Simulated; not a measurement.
**BiH2Br: one molecule under many settings**

How do the results and run time of BiH2Br respond when the settings are drawn wide?

Program: an electronic-structure code, Gaussian basis. Level of theory: the settings change from run to run. These are calculated values, not measurements.

**1. The geometry**

The geometry comes from an earlier relaxation with r2SCAN-D4 in a triple-zeta def2 set; it is a stationary point. Bi takes a core potential in def2 sets; no spin-orbit term is included.

4 atoms, charge 0, spin multiplicity 1.

Atoms are counted from 1 here; the program's logs count them from 0.

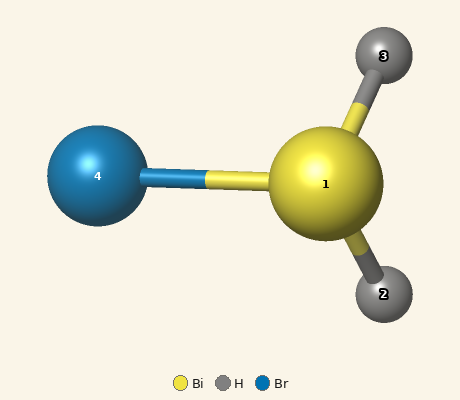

The structure; bismuth yellow, hydrogen grey, bromine blue; atoms are numbered from 1 in the order of the file.

**2. PBE0/def2-TZVPP**

Set apart from the defaults: relativity set to none.

File in.yaml:

```yaml
crystal:
  periodic: [false, false, false]
  atoms:
    - {symbol: Bi, position_ang: [0.076913, 0.145017, 0.854304]}
    - {symbol: H, position_ang: [1.567824, 0.159084, -0.147366]}
    - {symbol: H, position_ang: [-0.595137, 1.456376, -0.172856]}
    - {symbol: Br, position_ang: [-1.049600, -1.760467, -0.534071]}
basis:
  gaussian: {orbitals: def2-TZVPP}
hamiltonian: {xc: {name: PBE0}, pseudopotentials: {relativity: none}}
```

Command:

```
> dft run in.yaml --threads 2 --pin off --events-out ev --progress --plain --max-ram 4352MiB
```

Standard output:

```text
Functional definition: PBE0
  name "PBE0"
  cite "Adamo & Barone, J. Chem. Phys. 110, 6158 (1999) doi:10.1063/1.478522"
  cite "Perdew, Burke & Ernzerhof, Phys. Rev. Lett. 77, 3865 (1996) doi:10.1103/PhysRevLett.77.3865"
  parent pbe
  parameter a = 0.25
  parameter kappa = 0.804
  parameter beta = 0.06672455060314922
  exchange = (1 - a)*pbe_x(kappa = kappa, mu = beta*pi^2/3) + a*exact_x
  correlation = pbe_c(beta = beta)
936 factors; their error is unknown
mean field evaluation 1: about -75910.9259 eV, gradient 1.3e1 eV
mean field evaluation 2: about -75910.6563 eV, gradient 1.8e1 eV
mean field evaluation 4: about -75911.5533 eV, gradient 6.7e-1 eV
mean field evaluation 8: about -75912.0648 eV, gradient 1.3e-1 eV
mean field -75912.06481695 eV, -2789.7169269772 hartree, gradient 3.9e-5 eV, S^2 0.000000; 0 other end points of the search recorded, 0 dependent functions left out
reference -75912.06484375 eV, -2789.7169279622 hartree; 30, 30 occupied and 96, 96 virtual orbitals, 936 factors
Total energy: -75912.06484375 eV, -2789.7169279622 hartree
```

Run time: 0.8 s. Hardware: 2 threads of Intel Xeon 6975P-C, shared host.

**3. SVWN5/def2-mTZVPP**

Options: the search for lower states set to full.

Changes to in.yaml since step 2:

```diff
@@ -8,3 +8,5 @@
 basis:
-  gaussian: {orbitals: def2-TZVPP}
-hamiltonian: {xc: {name: PBE0}, pseudopotentials: {relativity: none}}
+  gaussian: {orbitals: def2-mTZVPP}
+hamiltonian: {xc: {name: SVWN5}}
+scf: {lower_state_search: full}
+output: {forces: true}
```

The command is unchanged.

Standard output:

```text
Functional definition: SVWN5
  name "SVWN5"
  cite "Dirac, Proc. Camb. Phil. Soc. 26, 376 (1930) doi:10.1017/S0305004100016108"
  cite "Slater, Phys. Rev. 81, 385 (1951) doi:10.1103/PhysRev.81.385"
  cite "Vosko, Wilk & Nusair, Can. J. Phys. 58, 1200 (1980) doi:10.1139/p80-159"
  exchange = slater_x
  correlation = vwn5_c
814 factors; their error is unknown
mean field evaluation 1: about -75814.9021 eV, gradient 1.6e1 eV
mean field evaluation 2: about -75813.4059 eV, gradient 2.5e1 eV
mean field evaluation 4: about -75815.6169 eV, gradient 9.9e-1 eV
mean field evaluation 8: about -75815.6223 eV, gradient 2.9e-2 eV
mean field evaluation 16: about -75814.8726 eV, gradient 1.6e1 eV
mean field -75815.59119517 eV, -2786.1715867690 hartree, gradient 5.5e-5 eV, S^2 0.000000; 0 other end points of the search recorded, 0 dependent functions left out
the calculation of the forces begins
reference -75815.59123067 eV, -2786.1715880737 hartree; 30, 30 occupied and 52, 52 virtual orbitals, 814 factors
Total energy: -75815.59123067 eV, -2786.1715880737 hartree
Atom 0 at     0.076913     0.145017     0.854304 Å, force    -0.045146    -0.072018     0.161358 eV/Å
Atom 1 at     1.567824     0.159084    -0.147366 Å, force     0.065276     0.007133    -0.073930 eV/Å
Atom 2 at    -0.595137     1.456376    -0.172856 Å, force    -0.023129     0.060141    -0.074936 eV/Å
Atom 3 at    -1.049600    -1.760467    -0.534071 Å, force     0.002999     0.004744    -0.012491 eV/Å
Dipole moment:     0.254201     0.431887     0.410553 e Å
```

It took 0.35 s on 2 threads of Intel Xeon 6975P-C, shared host.

Largest force 0.182 eV/Å, dipole 3.11 D.

**4. wB97/def2-SVP**

Options: coordinates scaled by 1.12, the search for lower states set to off.

File in.yaml:

```yaml
crystal:
  periodic: [false, false, false]
  atoms:
    - {symbol: Bi, position_ang: [0.086143, 0.162419, 0.956820]}
    - {symbol: H, position_ang: [1.755963, 0.178175, -0.165050]}
    - {symbol: H, position_ang: [-0.666553, 1.631141, -0.193598]}
    - {symbol: Br, position_ang: [-1.175552, -1.971724, -0.598160]}
basis:
  gaussian: {orbitals: def2-SVP}
hamiltonian: {xc: {name: wB97}}
scf: {lower_state_search: off}
```

Same command.

Standard output:

```text
Functional definition: wB97
  name "wB97"
  cite "Chai & Head-Gordon, J. Chem. Phys. 128, 084106 (2008) doi:10.1063/1.2834918"
  cite "Becke, J. Chem. Phys. 107, 8554 (1997) doi:10.1063/1.475007"
  parameter omega = 0.4/bohr
  parameter cx1 = 1.13116
  parameter cx2 = -2.74915
  parameter cx3 = 12.0900
  parameter cx4 = -5.71642
  parameter css1 = -2.55352
  parameter css2 = 11.8926
  parameter css3 = -26.9452
  parameter css4 = 17.0927
  parameter cos1 = 3.99051
  parameter cos2 = -17.0066
  parameter cos3 = 1.07292
  parameter cos4 = 8.88211
  # The coefficients of nought are those of the uniform gas.
  exchange = spin_sum(e_x_unif_sr(omega)*poly(b97_u_x, 1, cx1, cx2, cx3, cx4)) + exact_x_lr(omega)
  correlation = spin_sum(e_c_pw_same_spin*poly(b97_u_same, 1, css1, css2, css3, css4))
      + integral(e_c_pw_opposite_spin*poly(b97_u_opposite, 1, cos1, cos2, cos3, cos4))
these checks for a lower state are left out or cut short: stability, starts, cluster_reference, orbital_swaps, neighbouring_geometries, increment
737 factors; their error is unknown
224 factors; integrals over basis functions are off by at most 2.4e-5 eV
mean field evaluation 1: about -75914.2591 eV, gradient 1.6e1 eV
mean field evaluation 2: about -75914.8986 eV, gradient 1.3e1 eV
mean field evaluation 4: about -75915.3765 eV, gradient 5.3e-1 eV
mean field evaluation 8: about -75915.3137 eV, gradient 1.4e-1 eV
mean field evaluation 16: about -75915.3138 eV, gradient 3.7e-5 eV
mean field -75915.31377928 eV, -2789.8363241408 hartree, gradient 2.9e-6 eV, S^2 0.000000; 0 other end points of the search recorded, 0 dependent functions left out
reference -75915.31377148 eV, -2789.8363238542 hartree; 30, 30 occupied and 38, 38 virtual orbitals, 737 factors
Total energy: -75915.31377148 eV, -2789.8363238542 hartree
Checks for a lower state left out: stability, starts, cluster_reference, orbital_swaps, neighbouring_geometries, increment
```

Wall time 0.7 s (2 threads of Intel Xeon 6975P-C, shared host).

**5. RPBE/def2-TZVP**

This run has charge +1, multiplicity 2.

File in.yaml:

```yaml
crystal:
  periodic: [false, false, false]
  atoms:
    - {symbol: Bi, position_ang: [0.076913, 0.145017, 0.854304]}
    - {symbol: H, position_ang: [1.567824, 0.159084, -0.147366]}
    - {symbol: H, position_ang: [-0.595137, 1.456376, -0.172856]}
    - {symbol: Br, position_ang: [-1.049600, -1.760467, -0.534071]}
basis:
  gaussian: {orbitals: def2-TZVP}
total_charge: 1
magnetization: {spin_polarized: true, initial_magnetization: 1}
hamiltonian: {xc: {name: RPBE}}
```

Launched as before.

Standard output:

```text
Functional definition: RPBE
  name "RPBE"
  cite "Hammer, Hansen & Nørskov, Phys. Rev. B 59, 7413 (1999) doi:10.1103/PhysRevB.59.7413"
  cite "Perdew, Burke & Ernzerhof, Phys. Rev. Lett. 77, 3865 (1996) doi:10.1103/PhysRevLett.77.3865"
  parameter kappa = 0.804
  parameter beta = 0.06672455060314922
  exchange = rpbe_x(kappa = kappa, mu = beta*pi^2/3)
  correlation = pbe_c(beta = beta)
824 factors; their error is unknown
mean field evaluation 1: about -75904.7936 eV, gradient 2.5e1 eV
mean field evaluation 2: about -75862.0731 eV, gradient 8.5e1 eV
mean field evaluation 4: about -75907.9099 eV, gradient 1.2e1 eV
mean field evaluation 8: about -75909.0701 eV, gradient 1.9e-1 eV
mean field evaluation 16: about -75909.0407 eV, gradient 3.4e-4 eV
mean field evaluation 32: about -75908.5979 eV, gradient 5.5e0 eV
mean field -75909.04069756 eV, -2789.6057926395 hartree, gradient 7.8e-6 eV, S^2 0.753011; 5 other end points of the search recorded, 0 dependent functions left out
reference -75909.04073552 eV, -2789.6057940347 hartree; 30, 29 occupied and 80, 81 virtual orbitals, 824 factors
Total energy: -75909.04073552 eV, -2789.6057940347 hartree
```

Wall time 2.5 s (2 threads of Intel Xeon 6975P-C, shared host).

⟨S²⟩ 0.753.

**6. The runs in one table**

| level | charge | multiplicity | geometry | functions | energy (eV) | time |
| --- | --- | --- | --- | --- | --- | --- |
| PBE0/def2-TZVPP | 0 | 1 | relaxed | 126 | -75912.065 | 0.8 s |
| SVWN5/def2-mTZVPP | 0 | 1 | relaxed | 82 | -75815.591 | 0.35 s |
| wB97/def2-SVP | 0 | 1 | scaled | 68 | -75915.314 | 0.7 s |
| RPBE/def2-TZVP | 1 | 2 | relaxed | 110 | -75909.041 | 2.5 s |

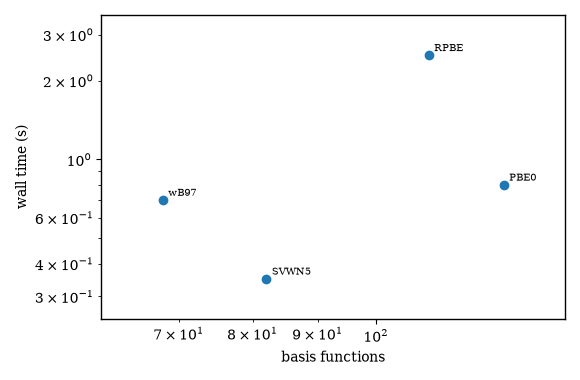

Wall time against the number of basis functions (shared host).

**7. Outcome**

```
                                         quantity                      value
                                             runs                          4
                                         quickest  SVWN5/def2-mTZVPP, 0.35 s
                                          slowest      RPBE/def2-TZVP, 2.5 s
spread of total energies, same state and geometry                    96.5 eV
```

RPBE/def2-TZVP took 7 times as long as SVWN5/def2-mTZVPP. The jobs differ in tasks and options as well as level. Total energies at one charge and spin differ by 96 eV between levels, so only differences within one level mean anything. At the r2SCAN-D4/def2-TZVP geometry and in the same state, runs without warnings or point charges leave forces up to 0.18 eV/Å (SVWN5/def2-mTZVPP).
